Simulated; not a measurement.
# Electronic density of states of MoSeS

MoSeS (space group P3̄m1, No. 164), with a = 3.253 Å and c = 13.617 Å. Calculated with the LDA functional (a plane-wave cutoff of 420 eV and 12 × 12 × 2 k-points); the density of states was taken on 18 × 18 × 4 k-points. Zero is the top of the valence band.

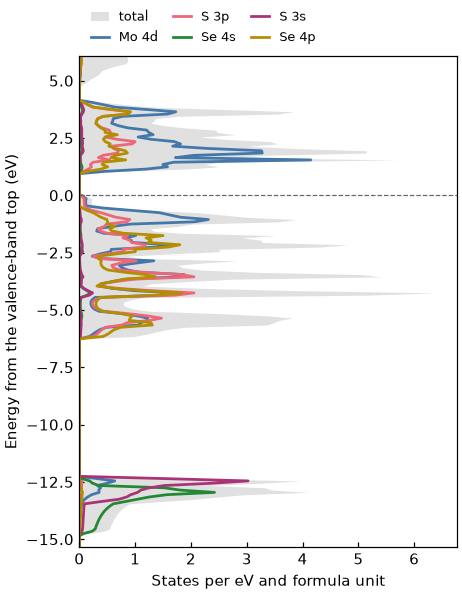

**What are the lowest empty states made of?** Mainly Mo 4d (61 %) with Se 4p (17 %) and S 3p (15 %), counted over 1.5 eV from the edge.

**Read off the gap.** About 1.0 eV.

**Which shell makes up most of the top of the valence band?** Mainly Mo 4d (64 %) with S 3p (22 %) and Se 4p (11 %), counted over the uppermost 1 eV.

**Which shell gives the states between −14.8 and −12.4 eV, and how many electrons per formula unit do they hold?** A mix of Se 4s (41 %) and S 3s (39 %); 4 electrons.

LDA as a rule gives too small a gap. Whether MoSeS takes this structure at room conditions isn't tested here.

Measured cost: 19 s on 2 threads of Arm Neoverse V2, shared host (SCF, fields at the nuclei and DOS, LDA, MoSeS, 6 atoms, k-mesh 12×12×2, cutoff 420 eV, dense mesh 18×18×4).
